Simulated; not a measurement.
# GaBO3 (R-3c): V_B-V_O, q = −1

How does the lattice of GaBO3 (R-3c) respond to V_B-V_O at charge −1, and which states lie at the filling edge? The model is a cell of 80 host atoms with 1 B and 1 O taken out.

Program: an electronic-structure code. Level of theory: plane-wave PAW DFT, PBEsol; relaxation and single points of a defect supercell at fixed charge in a uniform background. Results are calculated unless marked as measured.

## Step 1: The structure

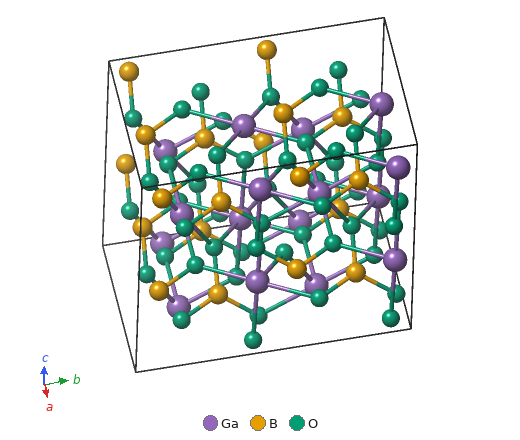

The cell as given, slightly off an axis (gallium purple, boron orange, oxygen teal). Some periodic images of atoms are drawn too.

The cell holds 78 atoms: 16 Ga, 15 B and 47 O. Its edges and angles: a = 10.832 Å, b = 10.832 Å, c = 10.832 Å, α = 50.1°, β = 50.1°, γ = 50.1°. It derives from GaBO3 (space group R-3c). Nearest the centre at fractional (0.625, 0.550, 0.200): O25 at 1.83 Å, O75 at 1.83 Å, Ga41 at 2.39 Å, Ga70 at 2.39 Å, O28 at 2.72 Å, O66 at 2.72 Å, O48 at 2.77 Å, O68 at 2.77 Å. The cell carries charge −1.

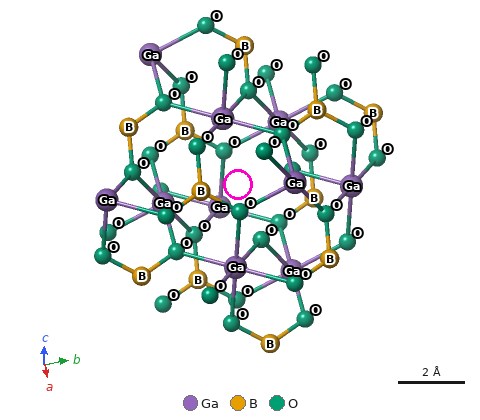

The atoms within 5 Å of the centre. A ring marks the centre wherever it is empty.

Structure file:

```xyz
78
Lattice="4.5849 2.6471 9.4498 -4.5849 2.6471 9.4498 0.0000 -5.2942 9.4498" Properties=species:S:1:pos:R:3 pbc="T T T"
Ga    0.0000    0.0000    7.0874
Ga    0.0000    0.0000    0.0000
B     0.0000    0.0000    3.5437
B     0.0000    0.0000   10.6311
O     0.9120    1.3235    8.2686
O    -1.6022    0.1281    8.2686
O     0.6902   -1.4516    8.2686
O     1.6022   -0.1281    5.9062
O    -0.6902    1.4516    5.9062
O    -0.9120   -1.3235    5.9062
Ga    0.0000   -2.6471   11.8123
Ga    0.0000   -2.6471    4.7249
B     0.0000   -2.6471    8.2686
B     0.0000   -2.6471   15.3560
O     0.9120   -1.3235   12.9935
O    -1.6022   -2.5190   12.9935
O     0.6902   -4.0987   12.9935
O     1.6022   -2.7752   10.6311
O    -0.6902   -1.1955   10.6311
O    -0.9120   -3.9706   10.6311
Ga   -2.2925    1.3235   11.8123
Ga   -2.2925    1.3235    4.7249
B    -2.2925    1.3235    8.2686
B    -2.2925    1.3235   15.3560
O    -1.3804    2.6471   12.9935
O    -3.8947    1.4516   12.9935
O    -1.6022   -0.1281   12.9935
O    -0.6902    1.1955   10.6311
O    -2.9827    2.7752   10.6311
O    -3.2045    0.0000   10.6311
Ga   -2.2925   -1.3235   16.5372
Ga   -2.2925   -1.3235    9.4498
B    -2.2925   -1.3235   12.9935
B    -2.2925   -1.3235   20.0809
O    -1.3804    0.0000   17.7185
O    -3.8947   -1.1955   17.7185
O    -1.6022   -2.7752   17.7185
O    -0.6902   -1.4516   15.3560
O    -2.9827    0.1281   15.3560
O    -3.2045   -2.6471   15.3560
Ga    2.2925    1.3235   11.8123
Ga    2.2925    1.3235    4.7249
B     2.2925    1.3235    8.2686
B     2.2925    1.3235   15.3560
O     3.2045    2.6471   12.9935
O     2.9827   -0.1281   12.9935
O     3.8947    1.1955   10.6311
O     1.6022    2.7752   10.6311
O     1.3804    0.0000   10.6311
Ga    2.2925   -1.3235   16.5372
Ga    2.2925   -1.3235    9.4498
B     2.2925   -1.3235   12.9935
B     2.2925   -1.3235   20.0809
O     3.2045    0.0000   17.7185
O     0.6902   -1.1955   17.7185
O     2.9827   -2.7752   17.7185
O     3.8947   -1.4516   15.3560
O     1.6022    0.1281   15.3560
O     1.3804   -2.6471   15.3560
Ga    0.0000    2.6471   16.5372
Ga    0.0000    2.6471    9.4498
B     0.0000    2.6471   20.0809
O     0.9120    3.9706   17.7185
O    -1.6022    2.7752   17.7185
O     0.6902    1.1955   17.7185
O     1.6022    2.5190   15.3560
O    -0.6902    4.0987   15.3560
O    -0.9120    1.3235   15.3560
Ga    0.0000    0.0000   21.2622
Ga    0.0000    0.0000   14.1748
B     0.0000    0.0000   17.7185
B     0.0000    0.0000   24.8058
O     0.9120    1.3235   22.4434
O    -1.6022    0.1281   22.4434
O     0.6902   -1.4516   22.4434
O     1.6022   -0.1281   20.0809
O    -0.6902    1.4516   20.0809
O    -0.9120   -1.3235   20.0809
```

Known beforehand: the electronic dielectric constant, (3.90, 3.90, 3.48), and the static one, (10.39, 10.39, 11.08), computed on the host (DFPT, PBEsol).

The cell's shortest repeat is 9.2 Å.

## Step 2: Relaxation, PBEsol

Random displacements of about 0.05 Å break the site symmetry at the start, so that the relaxation can reach a distorted minimum if there is one. Forces are taken at one point at (¼, ¼, ¼). The cell holds 1 electron more than the neutral one, with a uniform background that keeps it neutral on the whole.

The input, qm1.relax/input.yaml:

```yaml
crystal:
  lattice:
    - [2.29245231, 1.32354796, 4.72492267]
    - [-2.29245231, 1.32354796, 4.72492267]
    - [0.0, -2.64709591, 4.72492267]
  atoms:
    - { symbol: Ga, position: [0.5, 0.5, 0.5] }
    - { symbol: Ga, position: [0.0, 0.0, 0.0] }
    - { symbol: B, position: [0.25, 0.25, 0.25] }
    - { symbol: B, position: [0.75, 0.75, 0.75] }
    - { symbol: O, position: [0.94892307, 0.55107693, 0.25] }
    - { symbol: O, position: [0.25, 0.94892307, 0.55107693] }
    - { symbol: O, position: [0.55107693, 0.25, 0.94892307] }
    - { symbol: O, position: [0.75, 0.05107693, 0.44892307] }
    - { symbol: O, position: [0.44892307, 0.75, 0.05107693] }
    - { symbol: O, position: [0.05107693, 0.44892307, 0.75] }
  supercell: [2, 2, 2]
  defects: [{ vacancy: 62 }, { vacancy: 45 }]
total_charge: -1
basis:
  ecutwfc: 420
  xc_grid: 2
hamiltonian:
  xc: pbesol
kpoints:
  mp_grid: { grid: [1, 1, 1], shift: [0.25, 0.25, 0.25] }
scf:
  occupations: { method: fixed }
  max_iter: 60
output:
  forces: true
  charged_corrections:
    epsilon: [3.9, 3.9, 3.48]
    static_epsilon: [10.39, 10.39, 11.08]
    defect_position: [0.625, 0.549731, 0.200269]
relax:
  f_tol: 0.02
  max_steps: 80
  random_displacement: { amplitude: 0.05, seed: 6867 }
checkpoint:
  write: "../qm1.relax.run"
  compress: false
  write_wavefunctions: true
  write_every: 100000
```

Started as:

```bash
> dft run input.yaml --threads 4 --pin off --max-ram 14131MiB --backend cpu --events-out ev --progress --plain --runs-dir out
```

Numbers of over 12 decimals in the logs are rounded to 6 here.

The log of the run:

```text
[... repeated set-up lines and file paths are left out, and long positions are rounded to six places ...]
Engine: dft, aarch64-unknown-linux-gnu
Pseudopotentials: kind: paw
Pseudopotential: Ga, paw, valence charge 13, recommended cutoff 420 eV (normal), Ga.paw
Pseudopotential: B, paw, valence charge 3, recommended cutoff 420 eV (normal), B.paw
Pseudopotential: O, paw, valence charge 6, recommended cutoff 420 eV (normal), O.paw
Functional definition: PBEsol
  exchange = pbesol_x
  correlation = pbesol_c
Crystal: 78 atoms, lattice volume = 688.139 Å³
Basis set: ecut = 420 eV, 13447 PW (Γ), exchange–correlation on 150×150×150 points (8 copies of the dense FFT grid, shifted against one another)
Bands: 346, of which v1, the nominal top of the filled ones, is band 268 counted from 1 (267 counted from 0)
Symmetry: 1 space group operations
k-points: 1
Non-local potential: Ga, projectors of the file, l = 0: 2, l = 1: 2, l = 2: 3, l = 3: 1
Non-local potential: B, projectors of the file, l = 0: 2, l = 1: 2, l = 2: 1
Non-local potential: O, projectors of the file, l = 0: 2, l = 1: 2, l = 2: 1
PAW form: soft (Blöchl's): semilocal exchange-correlation on the pseudo side does not see the compensation charge
PAW frozen core: Ga, regenerated for the run's functional, and the local potential with it (the file was generated under x = pbe(κ = 0.804, μ = 0.219515), c = pbe(β = 0.066725))
PAW frozen core: B, regenerated for the run's functional, and the local potential with it (the file was generated under x = pbe(κ = 0.804, μ = 0.219515), c = pbe(β = 0.066725))
PAW frozen core: O, regenerated for the run's functional, and the local potential with it (the file was generated under x = pbe(κ = 0.804, μ = 0.219515), c = pbe(β = 0.066725))
PAW one-centre angular grid: Ga, 590 points (default); XC on 64 Gauss nodes
PAW one-centre angular grid: B, 110 points (default); XC on 64 Gauss nodes
PAW one-centre angular grid: O, 110 points (default); XC on 64 Gauss nodes
Initial density: superposition of atomic densities (neutral atoms scaled as one to the charged cell's electrons: chi_scale 0, normalization atom), corrected by the library's trained network
Initial wavefunctions: pseudopotential atomic-orbital guess
Functional: x = pbesol(κ = 0.804, μ = 0.123457), c = pbesol(β = 0.046)
SCF iter   1: F=—  HF=-88573.529241 eV  |F-HF|=—  |Δ(HF+E_count)|=         —  Δρ=2.39e-2  dr2=4.00e0  ethr=1.77e-3  ⟨swp⟩=5.0  Hψ=1079  notcnv=0  defer=76
preconditioner: auto → Resta (q_TF=auto, 2.617 Å⁻¹)  ε∞=4.4  [insulator: Δε(μ)=0.559 eV  Ē_g=17.884 eV  n_scr=210 (ndim 8)  ℏωp=32.8 eV  f_vac=0.008  ε∞_Penn≈4.4]
SCF iter   2: F=—  HF=-88573.646638 eV  |F-HF|=—  |Δ(HF+E_count)|=   1.17e-1  Δρ=3.98e-2  dr2=1.61e1  ethr=7.47e-4  ⟨swp⟩=3.0  Hψ=584  notcnv=0  defer=76  recentre
SCF iter   3: F=—  HF=-88573.047700 eV  |F-HF|=—  |Δ(HF+E_count)|=   5.99e-1  Δρ=1.66e-2  dr2=2.55e0  ethr=7.47e-4  ⟨swp⟩=2.0  Hψ=583  notcnv=0  defer=76
SCF iter   4: F=—  HF=-88572.693518 eV  |F-HF|=—  |Δ(HF+E_count)|=   3.54e-1  Δρ=9.98e-3  dr2=1.13e0  ethr=4.75e-4  ⟨swp⟩=2.0  Hψ=360  notcnv=0  defer=76
SCF iter   5: F=—  HF=-88572.825329 eV  |F-HF|=—  |Δ(HF+E_count)|=   1.32e-1  Δρ=3.29e-2  dr2=1.15e1  ethr=2.11e-4  ⟨swp⟩=2.0  Hψ=282  notcnv=0  defer=76  recentre
SCF iter   6: F=—  HF=-88572.574246 eV  |F-HF|=—  |Δ(HF+E_count)|=   2.51e-1  Δρ=5.48e-3  dr2=3.19e-1  ethr=2.11e-4  ⟨swp⟩=2.0  Hψ=359  notcnv=0  defer=76
SCF iter   7: F=—  HF=-88572.566840 eV  |F-HF|=—  |Δ(HF+E_count)|=   7.41e-3  Δρ=7.46e-4  dr2=2.73e-3  ethr=5.95e-5  ⟨swp⟩=2.0  Hψ=279  notcnv=0  defer=75
SCF iter   8: F=—  HF=-88572.569938 eV  |F-HF|=—  |Δ(HF+E_count)|=   3.10e-3  Δρ=6.47e-3  dr2=4.47e-1  ethr=5.10e-7  ⟨swp⟩=3.0  Hψ=497  notcnv=0  defer=76
SCF iter   9: F=—  HF=-88572.584040 eV  |F-HF|=—  |Δ(HF+E_count)|=   1.41e-2  Δρ=7.14e-3  dr2=5.45e-1  ethr=5.10e-7  ⟨swp⟩=3.0  Hψ=501  notcnv=0  defer=76
SCF iter  10: F=—  HF=-88572.574157 eV  |F-HF|=—  |Δ(HF+E_count)|=   9.88e-3  Δρ=5.67e-3  dr2=3.44e-1  ethr=5.10e-7  ⟨swp⟩=2.0  Hψ=581  notcnv=0  defer=76
SCF iter  11: F=—  HF=-88572.567712 eV  |F-HF|=—  |Δ(HF+E_count)|=   6.45e-3  Δρ=1.22e-3  dr2=1.57e-2  ethr=5.10e-7  ⟨swp⟩=2.0  Hψ=496  notcnv=0  defer=76
SCF iter  12: F=—  HF=-88572.567696 eV  |F-HF|=—  |Δ(HF+E_count)|=   1.57e-5  Δρ=1.03e-3  dr2=1.15e-2  ethr=5.10e-7  ⟨swp⟩=2.0  Hψ=273  notcnv=0  defer=76
SCF iter  13: F=—  HF=-88572.567605 eV  |F-HF|=—  |Δ(HF+E_count)|=   9.07e-5  Δρ=3.09e-4  dr2=1.03e-3  ethr=5.10e-7  ⟨swp⟩=1.0  Hψ=272  notcnv=0  defer=76
SCF iter  14: F=—  HF=-88572.567601 eV  |F-HF|=—  |Δ(HF+E_count)|=   4.34e-6  Δρ=1.85e-4  dr2=3.62e-4  ethr=1.92e-7  ⟨swp⟩=1.0  Hψ=272  notcnv=0  defer=76
SCF iter  15: F=—  HF=-88572.567607 eV  |F-HF|=—  |Δ(HF+E_count)|=   5.44e-6  Δρ=3.16e-4  dr2=1.07e-3  ethr=6.75e-8  ⟨swp⟩=1.0  Hψ=272  notcnv=0  defer=76  recentre
SCF iter  16: F=—  HF=-88572.567599 eV  |F-HF|=—  |Δ(HF+E_count)|=   7.37e-6  Δρ=9.62e-5  dr2=9.95e-5  ethr=6.75e-8  ⟨swp⟩=1.0  Hψ=272  notcnv=0  defer=76
SCF iter  17: F=—  HF=-88572.567599 eV  |F-HF|=—  |Δ(HF+E_count)|=   2.69e-7  Δρ=1.12e-4  dr2=1.35e-4  ethr=1.86e-8  ⟨swp⟩=1.0  Hψ=272  notcnv=0  defer=76
SCF iter  18: F=-88572.567598 eV  HF=-88572.567598 eV  |F-HF|=1.71e-7  |Δ(HF+E_count)|=   1.04e-6  Δρ=4.63e-6  dr2=1.97e-7  ethr=1.87e-9  ⟨swp⟩=2.0  Hψ=626  notcnv=0
SCF 1 converged in 18 iterations: F = -88572.567598 eV  dr2 = 1.97e-7
  greatest PAW one-centre occupation: 0.998 electrons in one spin orbital (limit 2), on the Ga atom at site 60 (counted from 0), in its partial waves of l = 2
relax step   1: F+E_penalty+E_count = -88572.56759819 eV  Δ(F+E_penalty+E_count) = +0.000e0 eV  max|allowed force component| = 3.584e0 eV/Å  Δτ_max = 0.0000 Å  (18 SCF iters, dr2 threshold 1.00e-5 eV, accepted)
[... the SCF cycles and remarks between the steps are left out from here to the last step ...]
relax step   2: F+E_penalty+E_count = -88575.58667513 eV  Δ(F+E_penalty+E_count) = -3.019e0 eV  max|allowed force component| = 2.145e0 eV/Å  Δτ_max = 0.1058 Å  (8 SCF iters, dr2 threshold 1.00e-4 eV, accepted)
relax step   3: F+E_penalty+E_count = -88576.54429660 eV  Δ(F+E_penalty+E_count) = -9.576e-1 eV  max|allowed force component| = 2.458e0 eV/Å  Δτ_max = 0.1972 Å  (7 SCF iters, dr2 threshold 1.00e-4 eV, accepted)
relax step   4: F+E_penalty+E_count = -88577.02500904 eV  Δ(F+E_penalty+E_count) = -4.807e-1 eV  max|allowed force component| = 6.477e-1 eV/Å  Δτ_max = 0.1645 Å  (7 SCF iters, dr2 threshold 1.00e-4 eV, accepted)
relax step   5: F+E_penalty+E_count = -88577.20686560 eV  Δ(F+E_penalty+E_count) = -1.819e-1 eV  max|allowed force component| = 1.694e-1 eV/Å  Δτ_max = 0.0879 Å  (6 SCF iters, dr2 threshold 2.91e-5 eV, accepted)
relax step   6: F+E_penalty+E_count = -88577.22058743 eV  Δ(F+E_penalty+E_count) = -1.372e-2 eV  max|allowed force component| = 4.490e-2 eV/Å  Δτ_max = 0.0183 Å  (6 SCF iters, dr2 threshold 1.96e-6 eV, accepted)
SCF iter   1: F=—  HF=-88577.221236 eV  |F-HF|=—  |Δ(HF+E_count)|=         —  Δρ=8.82e-4  dr2=1.78e-3  ethr=3.69e-6  ⟨swp⟩=4.0  Hψ=706  notcnv=0  defer=76
SCF iter   2: F=—  HF=-88577.220779 eV  |F-HF|=—  |Δ(HF+E_count)|=   4.57e-4  Δρ=4.35e-4  dr2=4.47e-4  ethr=3.32e-7  ⟨swp⟩=2.0  Hψ=575  notcnv=0  defer=76
SCF iter   3: F=—  HF=-88577.220727 eV  |F-HF|=—  |Δ(HF+E_count)|=   5.18e-5  Δρ=1.03e-4  dr2=5.94e-5  ethr=8.35e-8  ⟨swp⟩=2.0  Hψ=495  notcnv=0  defer=74
SCF iter   4: F=—  HF=-88577.221779 eV  |F-HF|=—  |Δ(HF+E_count)|=   1.05e-3  Δρ=3.09e-5  dr2=5.83e-6  ethr=1.11e-8  ⟨swp⟩=2.0  Hψ=495  notcnv=0  defer=74
SCF iter   5: F=—  HF=-88577.221779 eV  |F-HF|=—  |Δ(HF+E_count)|=   4.43e-7  Δρ=1.48e-5  dr2=1.24e-6  ethr=1.09e-9  ⟨swp⟩=2.0  Hψ=495  notcnv=0  defer=74
SCF iter   6: F=-88577.221779 eV  HF=-88577.221779 eV  |F-HF|=4.69e-9  |Δ(HF+E_count)|=   2.94e-7  Δρ=3.14e-6  dr2=7.62e-8  ethr=1.87e-11  ⟨swp⟩=3.0  Hψ=1153  notcnv=0
SCF 7 converged in 6 iterations: F = -88577.221779 eV  dr2 = 7.62e-8
relax step   7: F+E_penalty+E_count = -88577.22177904 eV  Δ(F+E_penalty+E_count) = -1.192e-3 eV  max|allowed force component| = 9.496e-3 eV/Å  Δτ_max = 0.0126 Å  (6 SCF iters, accepted)
NSCF: frozen V_eff on 1 k-points
the band table was solved once a step of the walk had ended and its energy, with any forces and stress, was formed, with the checks that follow a solve (1450 applications of the Hamiltonian). They found nothing against the state; [...]
SCF converged after 6 iterations
Free energy (F): -88577.221779 eV
Harris-Foulkes:  -88577.221779 eV  (|F-HF|=4.69e-9)
Internal energy: -88577.221779 eV  (E = F + TS)
E sigma→0 (E₀):  -88577.221779 eV
Fermi energy:    9.179162 eV
--- Per-component energies (eV) ---
  E_band       = -701.301777
  E_kinetic    = 10896.890567
  E_local      = -45101.756076  (includes V_loc(G=0)·N_el)
  E_nonlocal   = 9430.113084
  E_hartree    = 19285.282620
  E_xc         = -4967.812615
  E_vxc        = -5861.830344  (∫ρ·V_xc dr)
  E_paw        = -39692.946230  (= ΣΔE_a)
  E_vpaw       = -8635.400916  (= ΣTr[D̂ρ^β])
  E_aug_tail   = 0.115994  (compensation charges beyond the density's cutoff)
  E_ewald      = -38442.795965
  E_core_change = 15.686841  (= ΣΔE_core)
  E_smearing   = -0.000000  (= −TS)
  E_closure    = 0.000000  (closes the sum)
  E_deformation_potential = -16.736983  (in the stress; not in F)
  Σ components = -88577.221779   (vs F -88577.221779, Δ=0.00e0)
--- Forces (eV/Å), atoms counted from 1 ---
  atom   1  Ga     0.00167911     0.00184748     0.00090759
  atom   2  Ga     0.00388527    -0.00180879    -0.00391754
  [... 22 atoms left out ...]
  atom  25  O     -0.00630227    -0.00716141    -0.00202573
  [... 1 atom left out ...]
  atom  27  O     -0.00263919    -0.00774356     0.00002259
  atom  28  O     -0.00211349     0.00354449    -0.00329337
  [... 12 atoms left out ...]
  atom  41  Ga    -0.00408999    -0.00170425     0.00042600
  [... 3 atoms left out ...]
  atom  45  O      0.00209166    -0.00453226    -0.00257105
  [... 2 atoms left out ...]
  atom  48  O      0.00348149     0.00439120     0.00518210
  [... 17 atoms left out ...]
  atom  66  O      0.00002332     0.00293678    -0.00206353
  [... 1 atom left out ...]
  atom  68  O     -0.00329660    -0.00027342    -0.00217943
  [... 1 atom left out ...]
  atom  70  Ga    -0.00216013     0.00754968    -0.00702804
  [... 4 atoms left out ...]
  atom  75  O      0.00762771    -0.00077203     0.00561557
  [... 3 atoms left out ...]
  max |Σ_I F_I| component: 1.16e-4 eV/Å
--- Charged-cell corrections in eV (Makov–Payne, q = -1.000 e, ε = [10.390, 10.390, 11.080]) ---
  F (periodic)     = -88577.221779  (uncorrected; the corrections below are reported, never added to it)
  E_corr1          = +0.220341  (monopole, q²α_M/2ε̄L, of the cell on which ε is isotropic)
  F Makov-Payne    = -88577.001438  (F + E_corr1; no measured alignment; for a localised charge, not one spread in a band: unchecked)
  no potential alignment in this run, which stands beside a crystal: run the host's input off dft write-host-input, and read the two finished runs by dft place-levels (neither reads a slab, a wire or a sheet, whose cell leaves a vacuum)
--- Band table (eV) ---
  k-point 0: bands = ["-12.6594", "-12.3028", "-11.8596", "-11.8110", [... 338 left out ...] "20.0619", "20.1199", "20.2248", "20.3114"]
--- Relaxed structure (7 steps of the walk, 7 accepted, 0 SCFs on fresh bases) ---
  F+E_penalty+E_count = -88577.22177904 eV   max|allowed force component| = 9.496e-3 eV/Å
  atoms:
    - { symbol: Ga, position: [0.247672, 0.248819, 0.252628] }
    - { symbol: Ga, position: [0.002597, -0.004130, -0.001805] }
    [... 22 atoms left out ...]
    - { symbol: O, position: [0.460652, 0.788203, 0.128729] }
    [... 1 atom left out ...]
    - { symbol: O, position: [0.284167, 0.624346, 0.471162] }
    - { symbol: O, position: [0.383398, 0.522581, 0.225068] }
    [... 12 atoms left out ...]
    - { symbol: Ga, position: [0.765233, 0.227062, 0.240535] }
    [... 3 atoms left out ...]
    - { symbol: O, position: [0.965075, 0.279182, 0.126068] }
    [... 2 atoms left out ...]
    - { symbol: O, position: [0.725939, 0.370362, 0.026574] }
    [... 17 atoms left out ...]
    - { symbol: O, position: [0.865775, 0.525354, 0.227852] }
    [... 1 atom left out ...]
    - { symbol: O, position: [0.523159, 0.723801, 0.380041] }
    [... 1 atom left out ...]
    - { symbol: Ga, position: [0.483911, 0.509777, 0.523499] }
    [... 4 atoms left out ...]
    - { symbol: O, position: [0.788604, 0.621397, 0.962199] }
    [... 3 atoms left out ...]
```

Run time: 1.8 min. Hardware: 4 threads of Arm Neoverse V1, shared host; peak memory 1.7 GiB.

The steps of the relaxation:

| step | energy less that of the first step (eV) | largest force component (eV/Å) |
| --- | --- | --- |
| 1 | 0.0000 | 3.5837 |
| 2 | -3.0191 | 2.1454 |
| 3 | -3.9767 | 2.4580 |
| 4 | -4.4574 | 0.6477 |
| 5 | -4.6393 | 0.1694 |
| 6 | -4.6530 | 0.0449 |
| 7 | -4.6542 | 0.0095 |

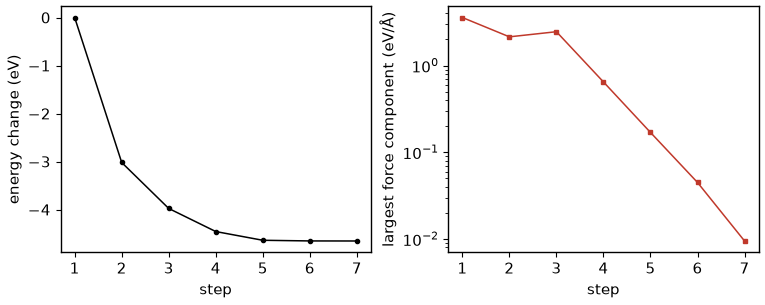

Energy and largest force along the relaxation.

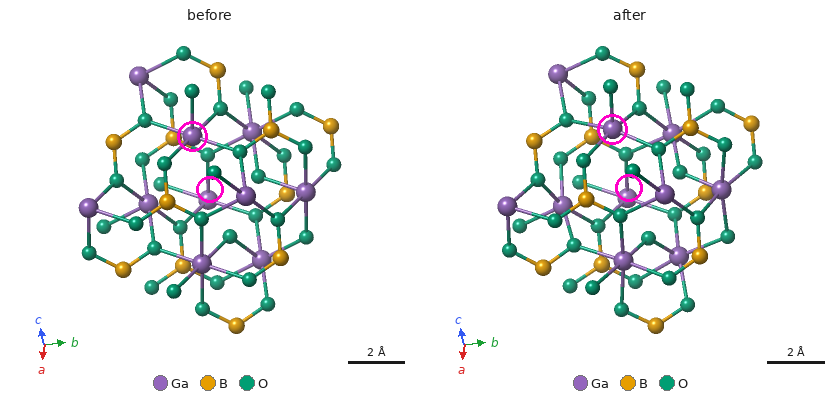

Before and after: the atoms that start within 5 Å of the centre. Ga70, which moves most, is ringed if it is among them. A ring with no atom in it marks the empty centre.

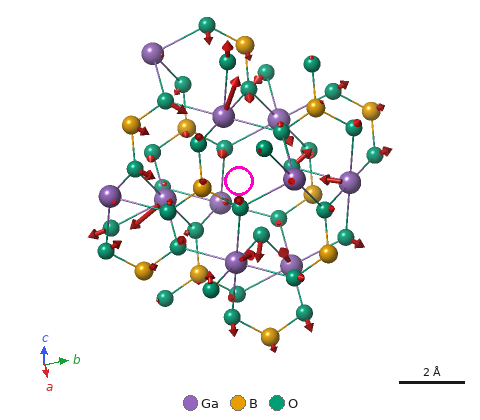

Displacements in the relaxation from the typed sites near the centre, exaggerated, the mean shift taken out; the longest in the cell stands for 0.24 Å. A ring marks the centre wherever it is empty.

The atoms that moved most (Å, from the sites as typed, ahead of the random displacement, the mean shift of all atoms taken out):

| atom | dx | dy | dz | length |
| --- | --- | --- | --- | --- |
| Ga70 | -0.118 | -0.136 | 0.163 | 0.243 |
| Ga41 | 0.176 | 0.035 | -0.162 | 0.242 |
| Ga21 | 0.047 | 0.120 | 0.086 | 0.155 |
| Ga22 | -0.127 | 0.019 | -0.086 | 0.155 |
| Ga69 | 0.032 | -0.101 | 0.100 | 0.146 |
| Ga42 | 0.071 | -0.078 | -0.100 | 0.145 |
| O75 | 0.077 | 0.095 | -0.026 | 0.125 |
| O25 | -0.120 | -0.018 | 0.025 | 0.124 |

The largest force component ends at 0.0095 eV/Å, within the tolerance of 0.02 eV/Å. The energy fell by 4.65 eV, counted from the randomly displaced start.

The atoms nearest to the centre after the run:

| atom | distance (Å) |
| --- | --- |
| O75 | 1.930 |
| O25 | 1.934 |
| Ga41 | 2.607 |
| Ga70 | 2.611 |
| O66 | 2.641 |
| O28 | 2.644 |
| O48 | 2.799 |
| O68 | 2.802 |
| O45 | 2.859 |

[end of part 1 of 2]

[Logs are printed without paths, hosts, clocks, repeated set-up lines and the standing remarks that a program may print on its own settings, such as how far it seeks lower states.]

[Hosts, paths, dates, database ids (printed as entryN), source tags and the programs' standing remarks are cut or masked in the printed files.]

[A defect's name tells the site on which it was built; relaxed atoms can leave that site.]

[For some hosts the program warned that the k-mesh of the response run may be too coarse for force constants and the static dielectric constant; such warnings are not shown here.]
